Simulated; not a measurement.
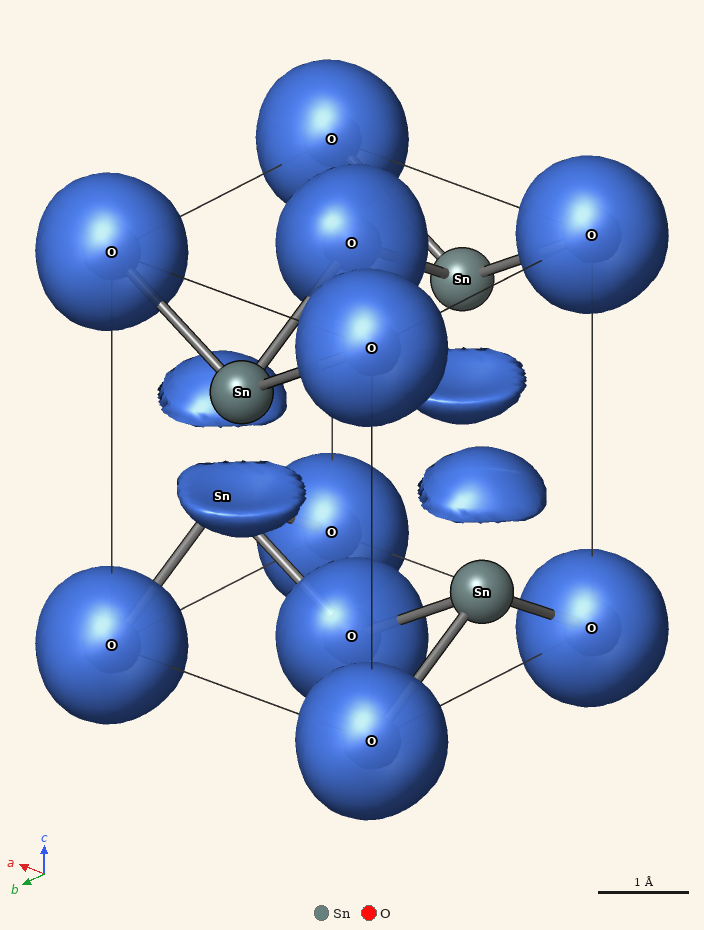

SnO. Isosurface of the electron localisation function at 0.65 (blue), seen at an oblique angle. Only the valence region is drawn (cores and ρ < 0.01 e/Å³ removed). Sticks mark near contacts.

Space group P4/nmm; a structure from a database of computed crystals, not necessarily the ambient phase; not relaxed (largest force 0.4 eV/Å); computed pressure about 4 GPa in this cell.

These are results of Kohn-Sham DFT of a periodic cell, PBE, built-in PAW, not measurements.

Core electrons are frozen (PAW), and the valence fields are smoothed inside the atomic spheres.

Q: Identify the bonds, lone pairs and shells in this picture.

A: The ELF exceeds this value in two lobes on Sn, pointing away from the bonds (lone pairs) and two regions wrapped around O (the valence shell of each), counted in one cell of 4 atoms. Any copies at cell faces, edges or corners count once. Profiles from the grid: Sn–O (2.23 Å): the ELF peaks at about 0.85 in the valence shell of O, 0.6 Å from its nucleus, and is about 0.20 at the midpoint (no shared electron pair shows on this line).

Q: Does the calculation give a band gap?

A: It is gapped, with a Kohn–Sham gap of 0.37 eV on the k-point mesh, an upper bound to the gap of this method.

A run of the PBE single point behind this (4 atoms in its input) needed 2.3 s of wall time on 2 threads of Arm Neoverse V2, with a peak memory of 0.36 GiB. Launch command: `dft run input.yaml --threads 2 --pin off --max-ram 5632MiB --backend cpu --events-out ev --progress --plain --runs-dir out`. The host was shared with other jobs. The program was a development build.
